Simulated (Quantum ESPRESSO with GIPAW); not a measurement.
# KC₃HO₂: which site gives which ¹³C line

KC₃HO₂ in the monoclinic space group P2₁/c. GIPAW with PBEsol, as programmed for Quantum ESPRESSO, gave the shielding tensors, after the atoms had been relaxed in the given cell. The axis gives shifts against the most shielded site, C(3), without a reference compound. The spectrum is drawn from the tensors for spinning at 15 kHz in 9.4 T, with lines 0.80 ppm wide; couplings between nuclei are left out.

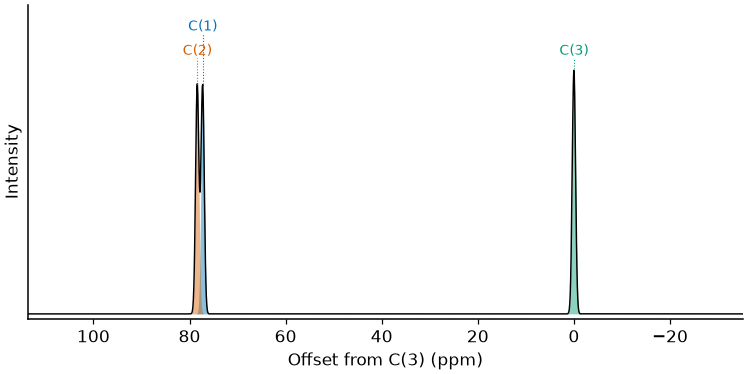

| site | neighbours | atoms in the computed cell | offset (ppm) |
| --- | --- | --- | --- |
| C(2) | one O and two C at 1.27 to 1.53 Å | 4 | 78.4 |
| C(1) | one O and two C at 1.27 to 1.53 Å | 4 | 77.3 |
| C(3) | two C and one H at 1.10 to 1.40 Å | 4 | 0.0 |

Each line's area counts the atoms of its site, here 1 : 1 : 1 from left to right. The scale runs to the left, so the line farthest to the right belongs to the most shielded site, C(3). Spinning sidebands, none over 4 % of the strongest line, lie outside the window.

Measured cost of this study's runs, whether or not they are used above (PBEsol, KHC3O2, 28 atoms, k-mesh 6×2×3, cutoff 55 Ry), all on 4 MPI ranks of Arm Neoverse V1, shared host:

| program | run | wall time |
| --- | --- | --- |
| Quantum ESPRESSO's pw.x | SCF | 5.2 min |
| Quantum ESPRESSO's gipaw.x | NMR shieldings | 72 min |

Each time is that of one step. Some steps read the files of earlier runs, which need not all be listed here.

[This study's Quantum ESPRESSO runs used a patched development version (8.0dev).]
